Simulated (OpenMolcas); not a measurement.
# M06-L/ANO-L-VDZ run of C2H3F3 (1,1,1-trifluoroethane)

Aim: the vertical electron affinity of C2H3F3 (1,1,1-trifluoroethane) at M06-L/ANO-L-VDZ, from 2 runs. 

The calculation is run with OpenMolcas 26.06.

**What was measured.**

NIST CCCBDB quotes, for the gas: dipole moment 2.32 D.

The runs below are set against these values where they give the same quantity.

**1. The structure to begin with**

C2H3F3 has 8 atoms, charge 0, and is taken as a singlet. As SMILES, `CC(F)(F)F`. The shape is that of a PBE0-D4/def2-TZVP optimisation.

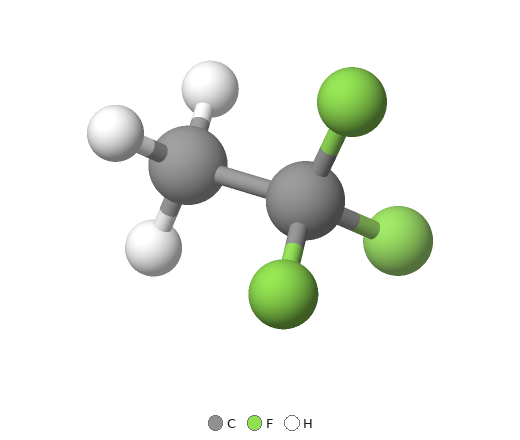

Viewed from a chosen angle; carbon grey, fluorine green, hydrogen white.

**2. A single-point energy at M06-L/ANO-L-VDZ**

Input file geom.xyz:

```xyz
8

C     -0.615400    -0.141500     0.471500
C      0.557600     0.109900    -0.423700
F      1.692800    -0.382000     0.093900
F      0.395200    -0.458200    -1.627700
F      0.754200     1.420300    -0.629900
H     -0.441600     0.335800     1.434900
H     -0.738000    -1.214600     0.611200
H     -1.512600     0.273100     0.014000
```

Input file job.inp:

```
>>> EXPORT MOLCAS_PRINT=2

&GATEWAY
  Coord=geom.xyz
  Basis=ANO-L-VDZ
  Group=NoSym

&SEWARD
  GridInput
  Grid=SG1Grid
  End of Grid

&SCF
  KSDFT=M06L
  PrOrbitals=1 1
```

Command:

```bash
$ export MOLCAS_MEM=1860
$ pymolcas job.inp > job.log
```

Standard output:

```text
--- Start Module: gateway ---
[...]
--- Stop Module: gateway /rc=_RC_ALL_IS_WELL_ ---
--- Start Module: seward ---
[...]
      Basis functions           51
--- Stop Module: seward /rc=_RC_ALL_IS_WELL_ ---
[...]
--- Start Module: scf ---
[...]
       Convergence after  11 Iterations
[...]
::    Total KS-DFT energy                            -377.5252251175
[...]
      Total spin, S                                     0.0000000000
[...]
      Total electronic charge=   42.000000
      Total            charge=   -0.000000
[...]
      Dipole Moment (debye):
      Origin of the operator (angstrom)=    0.6021    0.1194   -0.4577
                   X= -2.3151E+00               Y= -4.9477E-01               Z=  1.7674E+00           Total=  2.9543E+00
      Quadrupole Moment (debye*angstrom):
[...]
--- Stop Module: scf /rc=_RC_ALL_IS_WELL_ ---
[...]
```

Run time: 5.4 s. Hardware: 1 thread of Arm Neoverse V1, shared host; peak memory 0.38 GiB.

**3. The doublet anion, same level**

geom.xyz is that of step 2.

Input file job.input:

```
>>> EXPORT MOLCAS_PRINT=2

&GATEWAY
 Coord=geom.xyz
 Basis=ANO-L-VDZ
 Group=NoSym

&SEWARD
 GridInput
 Grid=SG1Grid
 End of Grid

&SCF
 UHF
 Charge=-1
 Spin=2
 KSDFT=M06L
 PrOrbitals=1 1
```

Command:

```bash
$ export MOLCAS_MEM=1860
$ pymolcas job.input > job.log
```

Standard output:

```text
--- Start Module: gateway ---
[...]
--- Stop Module: gateway /rc=_RC_ALL_IS_WELL_ ---
--- Start Module: seward ---
[...]
      Basis functions           51
--- Stop Module: seward /rc=_RC_ALL_IS_WELL_ ---
[...]
--- Start Module: scf ---
[...]
       Convergence after  18 Iterations
[...]
::    Total KS-DFT energy                            -377.4406932260
[...]
      Total spin, S                                     0.5003746092
[...]
      Total electronic charge=   43.000000
      Total            charge=   -1.000000
[...]
      Dipole Moment (debye):
      Origin of the operator (angstrom)=    0.6021    0.1194   -0.4577
                   X=  4.6022E+00               Y=  9.8899E-01               Z= -3.5132E+00           Total=  5.8737E+00
      Center of Charge (angstrom)
[...]
--- Stop Module: scf /rc=_RC_ALL_IS_WELL_ ---
[...]
```

Run time: 8.4 s. Hardware: 1 thread of Arm Neoverse V1, shared host; peak memory 0.38 GiB.

**4. Summary of results**

Level: M06-L/ANO-L-VDZ.

| quantity | value |
| --- | --- |
| singlet C2H3F3: total energy | -377.52523 Eh |
| singlet C2H3F3: dipole moment | 2.95 D |
| singlet C2H3F3: HOMO energy | -10.02 eV |
| singlet C2H3F3: LUMO energy | 0.29 eV |
| singlet C2H3F3: HOMO–LUMO gap | 10.31 eV |
| doublet anion: total energy | -377.44069 Eh |
| doublet anion: HOMO energy (highest over α and β) | 3.79 eV |
| doublet anion: LUMO energy (lowest over α and β) | 5.09 eV |
| doublet anion: ⟨S²⟩ | 0.751 |
| vertical electron affinity (to the doublet anion) | -2.300 eV |

This program's gradients are faulty for this kind of reference, so any forces in the log (doublet anion) can't be trusted; the energy can. The anion lies 2.30 eV (222 kJ/mol) above the neutral: the electron isn't bound at this level, and such a value depends on the basis. Without diffuse functions anions come out too high. At M06-L/ANO-L-VDZ: The measured dipole moment is 2.32 D (NIST CCCBDB); the computed value is 0.63 D (27 %) too high. The HOMO (doublet anion) lies at positive energy, 3.79 eV, as semi-local functionals often give for anions; only total energies tell whether the electron is bound.
